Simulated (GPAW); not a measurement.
# HgS (P3_221): G0W0 with GPAW, start to end, part 2 of 2

Wanted: ground state, empty states, screening and self-energy for HgS (P3_221).

GPAW 26.7.0; PBE and many-body steps on it, plane waves. Known limits of the many-body steps: not at the basis limit; no spin-orbit coupling; coarse k mesh.

So far. Step 3 (Bands along the symmetry lines): The gap is 1.696 eV, −0.001 eV from the run before at this level. Step 4 (Empty states on the mesh, 3×3×2 mesh, 143 bands): On this mesh the gap is 1.712 eV.

## (5) Screening and self-energy, 3×3×2 mesh, 133 bands, screening to 50 eV

G0W0 replaces the xc potential by the self-energy, built once from these orbitals. Only a window of levels is corrected, while the sums run over the empty bands that the input names.

This step: G0W0 on PBE, plane waves, PAW.

The input, run.py:

```python
import json
import numpy as np
from gpaw.mpi import world
from gpaw.response.g0w0 import G0W0

gw = G0W0('full.gpw',
    filename='gw',
    kpts=[0, 1],
    bands=(34, 38),
    ecut=50,
    nbands=133,
    integrate_gamma='WS',
    ppa=True)
gw.calculate()
res = {mode: {k: v for k, v in r.items() if k != 'sigma_eskwn'}
       for mode, r in gw.all_results.items()}

if world.rank == 0:
    with open('result.json', 'w') as f:
        json.dump(res, f, default=lambda x: x.tolist())
```

Run with:

```bash
$ mpirun -n 8 gpaw python run.py
```

Numbers of over 12 decimals in the logs are rounded to 6 here.

What it wrote:

```text
Using integrator: PointIntegrator
FrequencyGridDescriptor(from 0.000+0.000j to 0.000+27.211j eV, 2 points)
Nonperiodic BCs:  [False False False]
Using integrator: PointIntegrator
FrequencyGridDescriptor(from 0.000+0.000j to 0.000+27.211j eV, 2 points)
Nonperiodic BCs:  [False False False]
  ___  _ _ _
 |   || | | |
 | | || | | |
 |__ ||_____|
 |___|

BZ k-points: Symmetries present (total): 2

  [... matrices ...]
18 k-points: 3 x 3 x 2 Monkhorst-Pack grid + [0.000000,0.000000,1/4]
8 k-points in the irreducible part of the Brillouin zone
       k-points in crystal coordinates                weights
   0:     0.00000000    0.00000000    0.00000000          1/18
   1:     0.00000000    0.00000000    0.50000000          1/18
   2:     0.33333333   -0.33333333    0.00000000          2/18
   3:     0.33333333   -0.33333333    0.50000000          2/18
   4:     0.33333333    0.00000000    0.00000000          4/18
   5:     0.33333333    0.00000000    0.50000000          4/18
   6:     0.33333333    0.33333333    0.00000000          2/18
   7:     0.33333333    0.33333333    0.50000000          2/18

Distributing spins, k-points and bands (1 x 2 x 4) over 8 processes
Number of blocks: 1

Quasi particle states:
k-points (IBZ indices): [0, 1]
Band range: (34, 38)
  [... matrices ...]
Computational parameters:
Plane wave cut-off: 50 eV
Number of bands: 133
Coulomb cutoff: None
Broadening: 0.1 eV

fxc modes: GW
Kernel: RPA
Using Godby-Needs plasmon-pole approximation:
  Fitting energy: i*E0, E0 = 1.000 Hartree
Summing all q:

Calculating screened Coulomb potential
No Coulomb truncation
FrequencyGridDescriptor(from 0.000+0.000j to 0.000+27.211j eV, 2 points)
Removing empty qpoint cache files...

Calculating chi0 body with:
    Ground state adapter containing:
    Number of spins: 1
    Number of kpoints: 18
    Number of irreducible kpoints: 8
    Number of completely occupied states: 36
    Number of partially occupied states: 36
    Occupied states memory: 15.1875 M / cpu

    Linear response parametrization:
    q_c: [0.0, 0.0, 0.0]
    Number of frequency points: 2
    Planewave cutoff: 50.0
    Number of bands: 133
    Number of planewaves: 149
    Broadening (eta): 1e-06
    comm.size: 8
    kncomm.size: 8
    blockcomm.size: 1

    Memory estimate of potentially large arrays:
        chi0_wGG: 0.677521 M / cpu
Integrating chi0 body.

Symmetries of q_c:
    Direct symmetries (Uq -> q): 2
    Indirect symmetries (TUq -> q): 2
In total 4 allowed symmetries.

  [... matrices ...]
8 groups of equivalent kpoints. 55.555556% reduction.

Integral kind: response function
Integrating chi0 head and wings.

Symmetries of q_c:
    Direct symmetries (Uq -> q): 2
    Indirect symmetries (TUq -> q): 2
In total 4 allowed symmetries.

  [... matrices ...]
8 groups of equivalent kpoints. 55.555556% reduction.

Integral kind: response function wings

Calculating chi0 body with:
    Ground state adapter containing:
    Number of spins: 1
    Number of kpoints: 18
    Number of irreducible kpoints: 8
    Number of completely occupied states: 36
    Number of partially occupied states: 36
    Occupied states memory: 15.1875 M / cpu

[... the further q-points ...]

Results:
f:      Occupation numbers
eps:     KS-eigenvalues [eV]
vxc:     KS vxc [eV]
exx:     Exact exchange [eV]
sigma:   Self-energies [eV]
dsigma:  Self-energy derivatives
Z:       Renormalization factors
qp:      QP-energies [eV]

k-point 0 (0): (0.000, 0.000, 0.000)                GW
band       f     eps     vxc     exx   sigma  dsigma       Z      qp
                                                                   GW
  34   1.000   2.929 -16.765 -19.931   2.899  -0.287   0.777   2.722
  35   1.000   2.929 -16.765 -19.931   2.899  -0.287   0.777   2.722
  36   0.000   4.652 -17.660 -14.468  -2.181  -0.247   0.802   5.463
  37   0.000   6.408 -13.493  -9.459  -3.130  -0.236   0.809   7.140

k-point 1 (1): (0.000, 0.000, 0.500)                GW
band       f     eps     vxc     exx   sigma  dsigma       Z      qp
                                                                   GW
  34   1.000   2.940 -16.909 -20.091   2.906  -0.286   0.777   2.726
  35   1.000   2.940 -16.909 -20.091   2.906  -0.286   0.778   2.725
  36   0.000   5.447 -16.869 -13.052  -2.654  -0.249   0.801   6.379
  37   0.000   5.447 -16.869 -13.052  -2.654  -0.249   0.801   6.379
```

Elapsed: 16 s, on 8 MPI ranks of AMD EPYC 9B45 (Zen 5), shared host; peak memory 3.1 GiB; 2 min of CPU time.

Numbers from this step:

| Item | Value |
| --- | --- |
| G0W0 gap on the points computed | 2.737 eV |
| least direct G0W0 gap on the computed points | 2.741 eV |
| Z at the valence top | 0.7775 |
| Z at the conduction bottom | 0.8021 |
| starting gap on the mesh | 1.712 eV |
| k of the valence top | 0, 0, 0.5 |
| k of the conduction bottom | 0, 0, 0 |

The gap on the mesh goes from 1.71 eV to 2.74 eV, a correction of +1.03 eV.

Limits: finite bands, cutoff and mesh; no spin-orbit coupling; coarse k mesh. v1 is the top filled band, c1 the lowest empty one. Levels before and after the correction, in eV, zero at the valence-band top of each column:

```tsv
	conduction bottom	valence top
Kohn-Sham	1.71	0.00
G0W0	2.74	0.00
```

```tsv
	level	energy (eV)
Kohn-Sham	Γ v2-v1	-0.011
Kohn-Sham	Γ c1	1.712
Kohn-Sham	Γ c2	3.468
Kohn-Sham	(0 0 0.5) v2-v1	0.000
Kohn-Sham	(0 0 0.5) c1-c2	2.507
G0W0	Γ v2-v1	-0.004
G0W0	Γ c1	2.737
G0W0	Γ c2	4.414
G0W0	(0 0 0.5) v2-v1	0.000
G0W0	(0 0 0.5) c1-c2	3.654
```

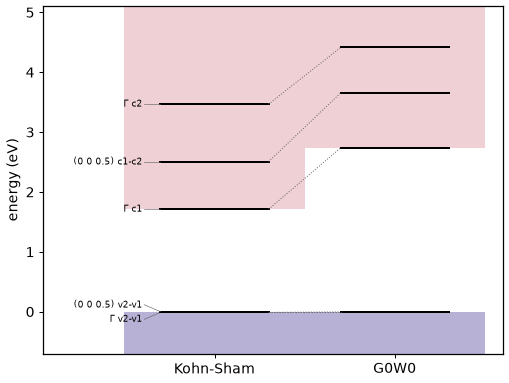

Levels before and after the correction. Shaded: valence and conduction bands.

## (6) Where the time went

Times are wall times on 8 MPI ranks of AMD EPYC 9B45 (Zen 5), shared host, good to a factor of about two.

```tsv
step	time	share	memory (GiB)
ground state	14 s	25 %	1.8
bands along the symmetry lines	15 s	28 %	2
empty states on the mesh	10 s	19 %	2.0
screening and self-energy	16 s	29 %	3.1
```

## (7) Results

| Quantity | Value |
| --- | --- |
| PBE gap | 1.70 eV, indirect (only 27 meV under the direct gap) |
| G0W0 gap on the mesh | 2.74 eV |
| GW settings | 3×3×2 mesh, 133 bands, screening to 50 eV, Godby-Needs plasmon pole |
| known limits | not at the basis limit; no spin-orbit coupling; coarse k mesh |

In words: G0W0 moves the gap on the mesh from 1.71 eV to 2.74 eV (+1.03 eV), with Z of 0.78 and 0.80 at the edges. Only 2 of the mesh's irreducible points were corrected, so a valley elsewhere could overtake. Bands and cutoff are finite, so the gap is not at the basis limit. The miss can reach some tenths of an eV and take either sign; the mesh is an error of its own. These stock PAW sets were not made for GW. In the G0W0 run levels were corrected at 2 k points alone, so a gap called «on the mesh» is the least over those, and an edge elsewhere would be missed. The 3×3×2 mesh is coarse for this cell, which bears on the long-range parts of exchange and screening. The many-body steps are scalar-relativistic: spin-orbit coupling is not in them.

[Paths, hosts, dates, memory and timing lines, banners, echoed tables and standing remarks are left out of the program output.]

[Logs are printed without paths, hosts, clocks, repeated set-up lines and the standing remarks that a program may print on its own settings, such as how far it seeks lower states.]

[Runs of the session that timed out or met a known fault of the program may be left out.]

[Hosts, paths, dates, database ids (printed as entryN), source tags and the programs' standing remarks are cut or masked in the printed files.]
